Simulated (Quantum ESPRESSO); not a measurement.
# How uniaxial strain moves the moments of TbN

Aim: follow moments and order energies of TbN with uniaxial strain.

Method: PBE; plane waves with SSSP 1.3 efficiency PBE potentials, no spin-orbit coupling, in Quantum ESPRESSO 7.5.

## 1. Starting point

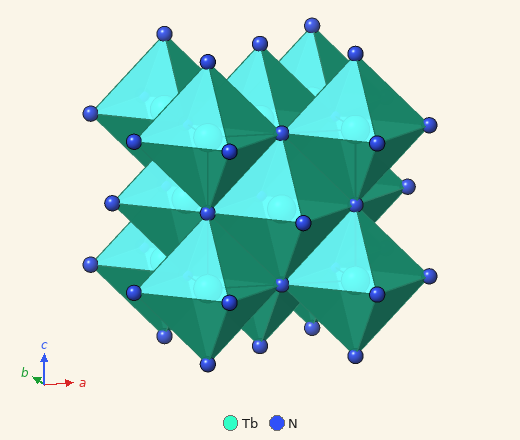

The starting structure, seen slightly off an axis (terbium teal, nitrogen blue). This picture shows the conventional cell, with its axes. Some periodic images of atoms are drawn too.

The cell comes from the Crystallography Open Database.

## 2. Factor along z 0.94, ferro +

Lengths along Cartesian z scale by the factor. Atoms keep their fractional places. Seeded atoms are those given a starting moment.

pw.in reads:

```
&CONTROL
  calculation = 'scf'
  prefix = 'pwscf'
  outdir = './tmp'
  pseudo_dir = './pseudo'
  disk_io = 'nowf'
  tprnfor = .true.
  tstress = .true.
/
&SYSTEM
  ibrav = 0
  celldm(1) = 8
  nat = 2
  ntyp = 2
  ecutwfc = 60
  ecutrho = 720
  nbnd = 22
  occupations = 'smearing'
  smearing = 'fd'
  degauss = 0.00734986
  nspin = 2
  starting_magnetization(1) = 0.3158
  starting_magnetization(2) = 0
/
&ELECTRONS
  conv_thr = 4d-09
  electron_maxstep = 150
  mixing_beta = 0.3
/
ATOMIC_SPECIES
Tb    158.9254 Tb.paw.z_19.atompaw.wentzcovitch.v1.2.upf
N      14.0070 N.pbe-n-radius_5.UPF
CELL_PARAMETERS alat
   0.0000000000000    0.5826261857987    0.5476686146508
   0.5826261857987    0.0000000000000    0.5476686146508
   0.5826261857987    0.5826261857987    0.0000000000000
ATOMIC_POSITIONS crystal
Tb      0.0000000000    0.0000000000    0.0000000000
N       0.5000000000    0.5000000000    0.5000000000
K_POINTS automatic
8 8 8 0 0 0
```

Run with:

```
$ OMP_NUM_THREADS=1 mpirun -n 2 pw.x -nk 2 -in pw.in > pw.out
```

Log:

```text
Program PWSCF v.7.5 starts

     file Tb.paw.z_19.atompaw.wentzcovitch.v1.2.upf: wavefunction(s)  6S 0P 5D 0D 4F 0F renormalized
     Message from routine setup:
     using ibrav=0 with symmetry is DISCOURAGED, use correct ibrav instead

     K-points division:     npool     =       2
     Subspace diagonalization in iterative solution of the eigenvalue problem:

     bravais-lattice index     =            0
     lattice parameter (alat)  =       8.0000  a.u.
     unit-cell volume          =     190.3697 (a.u.)^3
     number of atoms/cell      =            2
     number of atomic types    =            2
     number of electrons       =        24.00
     number of Kohn-Sham states=           22
     kinetic-energy cutoff     =      60.0000  Ry
     charge density cutoff     =     720.0000  Ry
     scf convergence threshold =      4.0E-09
     mixing beta               =       0.3000
     number of iterations used =            8  plain     mixing
     Exchange-correlation= PBE
                           (   1   4   3   4   0   0   0)

     celldm(1)=   8.000000  celldm(2)=   0.000000  celldm(3)=   0.000000
     celldm(4)=   0.000000  celldm(5)=   0.000000  celldm(6)=   0.000000

     crystal axes: (cart. coord. in units of alat)
               a(1) = (   0.000000   0.582626   0.547669 )
               a(2) = (   0.582626   0.000000   0.547669 )
               a(3) = (   0.582626   0.582626   0.000000 )

     reciprocal axes: (cart. coord. in units 2 pi/alat)
               b(1) = ( -0.858183  0.858183  0.912961 )
               b(2) = (  0.858183 -0.858183  0.912961 )
               b(3) = (  0.858183  0.858183 -0.912961 )

     PseudoPot. # 1 for Tb read from file:
     Tb.paw.z_19.atompaw.wentzcovitch.v1.2.upf
     Pseudo is Projector augmented-wave + core cor, Zval = 19.0

     PseudoPot. # 2 for N  read from file:
     N.pbe-n-radius_5.UPF
     Pseudo is Ultrasoft + core correction, Zval =  5.0

     atomic species   valence    mass     pseudopotential
     Tb               19.00   158.92540     Tb( 1.00)
     N                 5.00    14.00700     N ( 1.00)

     Starting magnetic structure
     atomic species   magnetization
     Tb              0.316
     N               0.000

     16 Sym. Ops., with inversion, found

   Cartesian axes

     site n.     atom                  positions (alat units)
         1        Tb     tau(   1) = (   0.0000000   0.0000000   0.0000000  )
         2        N      tau(   2) = (   0.5826262   0.5826262   0.5476686  )

     number of k points=    59  Fermi-Dirac smearing, width (Ry)=  0.0073
                       cart. coord. in units 2pi/alat
        k(    1) = (   0.0000000   0.0000000   0.0000000), wk =   0.0019531
        k(    2) = (   0.1072729   0.1072729  -0.1141201), wk =   0.0156250
        k(    3) = (   0.2145458   0.2145458  -0.2282402), wk =   0.0156250
        k(    4) = (   0.3218187   0.3218187  -0.3423603), wk =   0.0156250
        k(    5) = (  -0.4290916  -0.4290916   0.4564804), wk =   0.0078125
        [... 54 further k-points ...]

     Dense  grid:    62081 G-vectors     FFT dimensions: (  60,  60,  60)

     Smooth grid:    11897 G-vectors     FFT dimensions: (  32,  32,  36)

     Generating pointlists ...
     new r_m :   0.2259 (alat units)  1.8073 (a.u.) for type    1
     new r_m :   0.2259 (alat units)  1.8073 (a.u.) for type    2

     Initial potential from superposition of free atoms

     starting charge      23.9956, renormalised to      24.0000
     Starting wfcs are   36 randomized atomic wfcs
     Checking if some PAW data can be deallocated...

     Self-consistent Calculation

     iteration #  1     ecut=    60.00 Ry     beta= 0.30
     Davidson diagonalization with overlap
     ethr =  1.00E-02,  avg # of iterations =  5.5

     total energy              =    -748.92266417 Ry
     estimated scf accuracy    <       0.97669204 Ry

     total magnetization       =     6.31 Bohr mag/cell
     absolute magnetization    =     6.46 Bohr mag/cell

     iteration #  2     ecut=    60.00 Ry     beta= 0.30
     Davidson diagonalization with overlap
     ethr =  4.07E-03,  avg # of iterations =  1.5

     total energy              =    -748.75616647 Ry
     estimated scf accuracy    <       1.54406788 Ry

     total magnetization       =     5.12 Bohr mag/cell
     absolute magnetization    =     5.12 Bohr mag/cell

     [... further iterations left out ...]

     iteration # 15     ecut=    60.00 Ry     beta= 0.30
     Davidson diagonalization with overlap
     ethr =  1.42E-10,  avg # of iterations =  3.9

     total energy              =    -749.21633502 Ry
     estimated scf accuracy    <       0.00000001 Ry

     total magnetization       =     6.07 Bohr mag/cell
     absolute magnetization    =     6.07 Bohr mag/cell

     iteration # 16     ecut=    60.00 Ry     beta= 0.30
     Davidson diagonalization with overlap
     c_bands:  1 eigenvalues not converged
     ethr =  5.80E-11,  avg # of iterations =  3.1

     Magnetic moment per site  (integrated on atomic sphere of radius R)
     atom   1 (R=0.226)  charge= 15.0155  magn=  5.9323
     atom   2 (R=0.226)  charge=  5.0348  magn=  0.0179

     End of self-consistent calculation

     Number of k-points >= 100: set verbosity='high' to print the bands.

     the Fermi energy is    16.7108 ev

!    total energy              =    -749.21633524 Ry
     estimated scf accuracy    <          4.0E-09 Ry
     smearing contrib. (-TS)   =      -0.00749796 Ry
     internal energy E=F+TS    =    -749.20883729 Ry

     The total energy is F=E-TS. E is the sum of the following terms:
     one-electron contribution =     -94.24097059 Ry
     hartree contribution      =      66.75544911 Ry
     xc contribution           =     -31.44293190 Ry
     ewald contribution        =    -216.32048593 Ry
     one-center paw contrib.   =    -473.95989798 Ry

     total magnetization       =     6.07 Bohr mag/cell
     absolute magnetization    =     6.07 Bohr mag/cell

     convergence has been achieved in  16 iterations

     Forces acting on atoms (cartesian axes, Ry/au):

     atom    1 type  1   force =    -0.00000000    0.00000000    0.00000000
     atom    2 type  2   force =     0.00000000   -0.00000000   -0.00000000

     Total force =     0.000000     Total SCF correction =     0.000000

     Computing stress (Cartesian axis) and pressure

          total   stress  (Ry/bohr**3)                   (kbar)     P=       83.79
   0.00013050  -0.00000000  -0.00000000           19.20       -0.00       -0.00
  -0.00000000   0.00013050   0.00000000           -0.00       19.20        0.00
  -0.00000000   0.00000000   0.00144779           -0.00        0.00      212.98

=------------------------------------------------------------------------------=
   JOB DONE.
=------------------------------------------------------------------------------=
```

The job ended after 77 s (2 MPI ranks of AMD EPYC 7R13 (Zen 3), shared host; peak memory 0.82 GiB; 2.6 min of CPU time).

Spin moment in the atom's sphere by atom:

| atom | spin moment in the atom's sphere (μB) |
| --- | --- |
| Tb1 | 5.93 |
| N2 | 0.02 |

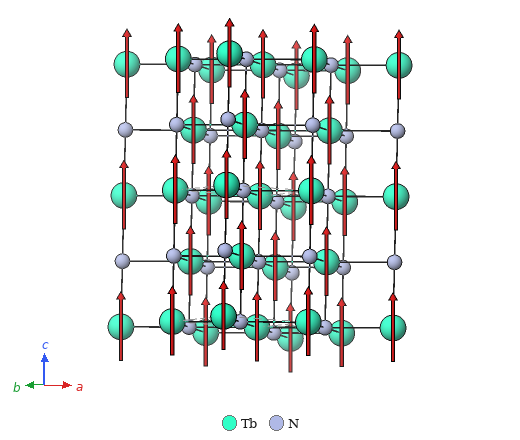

Spin moment in the atom's sphere as arrows, the longest 5.93 μB. Up and down stand for the sign. Arrows give size and sign along the axis of quantisation, drawn up and down the page. 2×2×2 conventional cells are drawn. Some periodic images of atoms are drawn too.

Numbers from this step:

* smearing term TS: 0.1020 eV
* pressure: 8.379 GPa
* magnetization: 6.067 μB
* absolute magnetization: 6.072 μB
* final state: ferromagnetic

## 3. Factor along z 0.94, antiferro q=(0,1/2,1/2) +-

The wavevector q is in fractions of the reciprocal vectors of the crystal's primitive cell, as the cells of these inputs are built from it; moments change sign between cells as cos(2π q·R).

pw.in reads:

```
&CONTROL
  calculation = 'scf'
  prefix = 'pwscf'
  outdir = './tmp'
  pseudo_dir = './pseudo'
  disk_io = 'nowf'
  tprnfor = .true.
  tstress = .true.
/
&SYSTEM
  ibrav = 0
  celldm(1) = 8
  nat = 4
  ntyp = 3
  ecutwfc = 60
  ecutrho = 720
  nbnd = 33
  occupations = 'smearing'
  smearing = 'fd'
  degauss = 0.00734986
  nspin = 2
  starting_magnetization(1) = 0.3158
  starting_magnetization(2) = -0.3158
  starting_magnetization(3) = 0
/
&ELECTRONS
  conv_thr = 8d-09
  electron_maxstep = 150
  mixing_beta = 0.3
/
ATOMIC_SPECIES
Tb1   158.9254 Tb.paw.z_19.atompaw.wentzcovitch.v1.2.upf
Tb2   158.9254 Tb.paw.z_19.atompaw.wentzcovitch.v1.2.upf
N      14.0070 N.pbe-n-radius_5.UPF
CELL_PARAMETERS alat
   0.0000000000000    0.5826261857987    0.5476686146508
   1.1652523715974    0.0000000000000    1.0953372293015
   1.1652523715974    0.5826261857987    0.5476686146508
ATOMIC_POSITIONS crystal
Tb1     0.0000000000    0.0000000000    0.0000000000
Tb2     0.0000000000    0.5000000000    0.0000000000
N       0.5000000000    0.0000000000    0.5000000000
N       0.5000000000    0.5000000000    0.5000000000
K_POINTS automatic
8 4 8 0 0 0
```

Log:

```text
     [... lines left out ...]
Program PWSCF v.7.5 starts
     [... lines left out ...]
     number of atoms/cell      =            4
     [... lines left out ...]
     number of electrons       =        48.00
     number of Kohn-Sham states=           33
     kinetic-energy cutoff     =      60.0000  Ry
     charge density cutoff     =     720.0000  Ry
     scf convergence threshold =      8.0E-09
     [... lines left out ...]
      8 Sym. Ops., with inversion, found
     [... lines left out ...]
     number of k points=    55  Fermi-Dirac smearing, width (Ry)=  0.0073
     [... lines left out ...]
     iteration # 47     ecut=    60.00 Ry     beta= 0.30
     [... lines left out ...]
[key lines of the parts left out:]
total energy              =   -1498.42595476 Ry
total magnetization       =     0.00 Bohr mag/cell
```

Wall time 12 min (2 MPI ranks); peak memory 1.6 GiB.

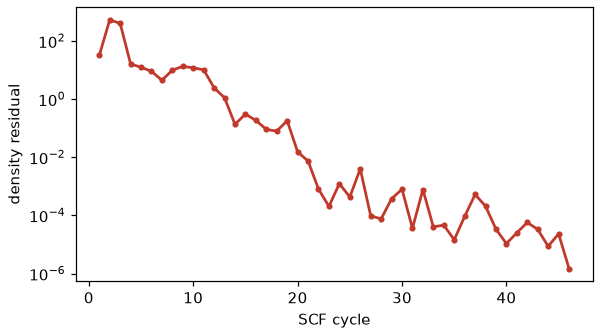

Residual by cycle in this run.

The run was cut off at its time limit.

After 46 cycles the residual stands at 1.5e-6.

## 4. Factor along z 0.94, no spin polarisation

pw.in reads:

```
&CONTROL
  calculation = 'scf'
  prefix = 'pwscf'
  outdir = './tmp'
  pseudo_dir = './pseudo'
  disk_io = 'nowf'
  tprnfor = .true.
  tstress = .true.
/
&SYSTEM
  ibrav = 0
  celldm(1) = 8
  nat = 2
  ntyp = 2
  ecutwfc = 60
  ecutrho = 720
  nbnd = 19
  occupations = 'smearing'
  smearing = 'fd'
  degauss = 0.00734986
/
&ELECTRONS
  conv_thr = 4d-09
  electron_maxstep = 150
  mixing_beta = 0.3
/
ATOMIC_SPECIES
Tb    158.9254 Tb.paw.z_19.atompaw.wentzcovitch.v1.2.upf
N      14.0070 N.pbe-n-radius_5.UPF
CELL_PARAMETERS alat
   0.0000000000000    0.5826261857987    0.5476686146508
   0.5826261857987    0.0000000000000    0.5476686146508
   0.5826261857987    0.5826261857987    0.0000000000000
ATOMIC_POSITIONS crystal
Tb      0.0000000000    0.0000000000    0.0000000000
N       0.5000000000    0.5000000000    0.5000000000
K_POINTS automatic
8 8 8 0 0 0
```

Log:

```text
     [... lines left out ...]
Program PWSCF v.7.5 starts
     [... lines left out ...]
     number of atoms/cell      =            2
     [... lines left out ...]
     number of electrons       =        24.00
     number of Kohn-Sham states=           19
     kinetic-energy cutoff     =      60.0000  Ry
     charge density cutoff     =     720.0000  Ry
     scf convergence threshold =      4.0E-09
     [... lines left out ...]
     16 Sym. Ops., with inversion, found
     [... lines left out ...]
     number of k points=    59  Fermi-Dirac smearing, width (Ry)=  0.0073
     [... lines left out ...]
     iteration # 16     ecut=    60.00 Ry     beta= 0.30
     [... lines left out ...]
     the Fermi energy is    15.8799 ev
!    total energy              =    -748.81402202 Ry
     estimated scf accuracy    <          1.5E-09 Ry
     smearing contrib. (-TS)   =      -0.04979492 Ry
     [... lines left out ...]
     convergence has been achieved in  16 iterations
     [... lines left out ...]
     Total force =     0.000000     Total SCF correction =     0.000000
     [... lines left out ...]
          total   stress  (Ry/bohr**3)                   (kbar)     P=       51.79
     [... lines left out ...]
```

Wall time 43 s (2 MPI ranks); peak memory 0.7 GiB; 85 s of CPU time.

Numbers from this step:

```
smearing term TS : 0.6775 eV
pressure         : 5.179 GPa
final state      : non-magnetic (no spin polarisation)
```

## 5. Factor along z 1.06, ferro +

Edit pw.in of step 4 so:

```diff
@@ -16,3 +16,3 @@
   ecutrho = 720
-  nbnd = 19
+  nbnd = 22
   occupations = 'smearing'
@@ -20,2 +20,5 @@
   degauss = 0.00734986
+  nspin = 2
+  starting_magnetization(1) = 0.3158
+  starting_magnetization(2) = 0
 /
@@ -30,4 +33,4 @@
 CELL_PARAMETERS alat
-   0.0000000000000    0.5826261857987    0.5476686146508
-   0.5826261857987    0.0000000000000    0.5476686146508
+   0.0000000000000    0.5826261857987    0.6175837569466
+   0.5826261857987    0.0000000000000    0.6175837569466
    0.5826261857987    0.5826261857987    0.0000000000000
```

Log:

```text
     [... lines left out ...]
Program PWSCF v.7.5 starts
     [... lines left out ...]
     number of atoms/cell      =            2
     [... lines left out ...]
     number of electrons       =        24.00
     number of Kohn-Sham states=           22
     kinetic-energy cutoff     =      60.0000  Ry
     charge density cutoff     =     720.0000  Ry
     scf convergence threshold =      4.0E-09
     [... lines left out ...]
     16 Sym. Ops., with inversion, found
     [... lines left out ...]
     number of k points=    59  Fermi-Dirac smearing, width (Ry)=  0.0073
     [... lines left out ...]
     iteration # 18     ecut=    60.00 Ry     beta= 0.30
     [... lines left out ...]
     Magnetic moment per site  (integrated on atomic sphere of radius R)
     atom   1 (R=0.240)  charge= 15.4398  magn=  5.9165
     atom   2 (R=0.240)  charge=  5.2250  magn=  0.0108
     [... lines left out ...]
     the Fermi energy is    14.5568 ev
!    total energy              =    -749.21586242 Ry
     estimated scf accuracy    <          1.9E-09 Ry
     smearing contrib. (-TS)   =      -0.00759818 Ry
     [... lines left out ...]
     total magnetization       =     6.04 Bohr mag/cell
     absolute magnetization    =     6.04 Bohr mag/cell
     convergence has been achieved in  18 iterations
     [... lines left out ...]
     Total force =     0.000000     Total SCF correction =     0.000000
     [... lines left out ...]
          total   stress  (Ry/bohr**3)                   (kbar)     P=      -85.94
     [... lines left out ...]
```

Wall time 87 s (2 MPI ranks); peak memory 0.9 GiB.

Numbers from this step:

```
smearing term TS       : 0.1034 eV
pressure               : -8.594 GPa
magnetization          : 6.042 μB
absolute magnetization : 6.044 μB
final state            : ferromagnetic
largest moment         : 5.916 μB
```

(Continued in part 2 of 2.)

[Logs and program files are shortened in this print: banners, set-up blocks, solver, clock and traceback lines can be left out without a mark of their own.]

[Logs are printed without paths, hosts, clocks, repeated set-up lines and the standing remarks that a program may print on its own settings, such as how far it seeks lower states.]

[Hosts, paths, dates, database ids (printed as entryN), source tags and the programs' standing remarks are cut or masked in the printed files.]

[Where a cell is said to come from a database of computed structures, the database is the Materials Project.]
